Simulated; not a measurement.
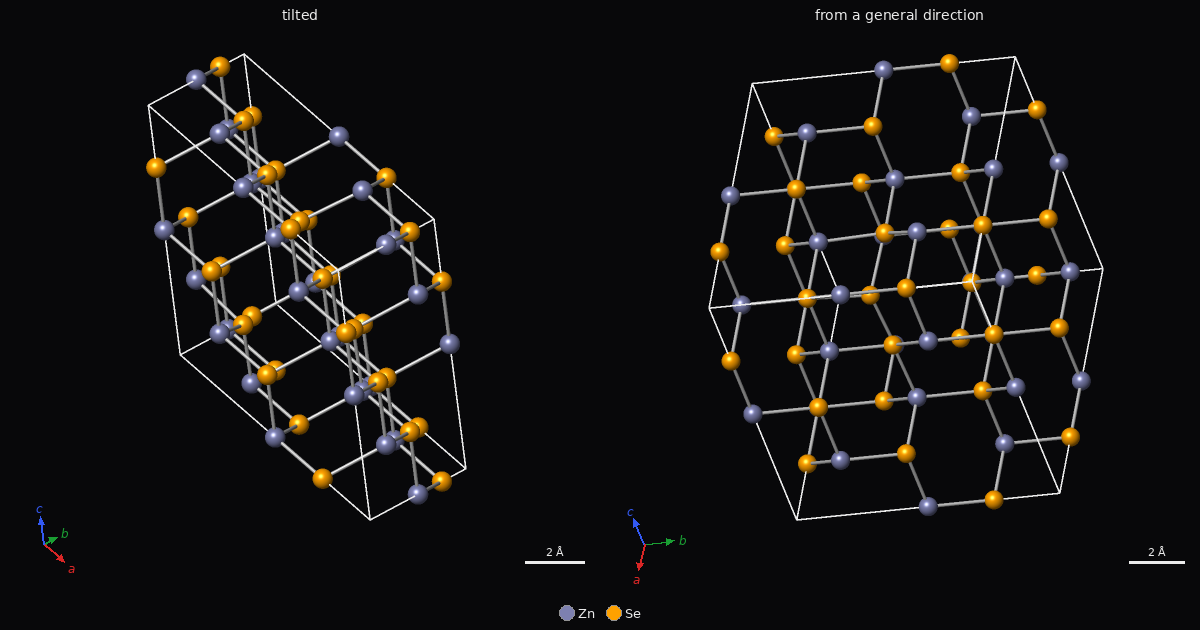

The image is a ball-and-stick drawing of a crystal, viewed slightly off an axis and from a general direction. The wireframe shows the supercell. The host is ZnSe, in a cell of 32 sites, and the cell is neutral.

**Describe the defect.**

A zinc vacancy. Around the empty site lie four Se at about 2.5 to 2.6 Å.

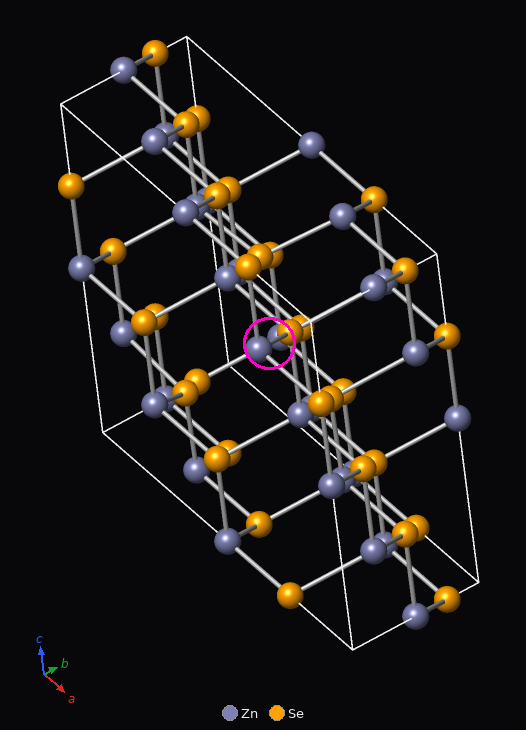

The same cell with a ring at the defect's site.

The structure was taken from a structure listed in the Materials Project, repeated into a supercell with a point defect put in. Earlier steps of the study may have refined or changed the cell and positions. It was set up as input for a calculation with the program.

Timing: the PBE relaxation behind this was stopped at its time limit after 49 min of wall time on 4 threads of AMD EPYC (Zen 3). Shared machine; development build.
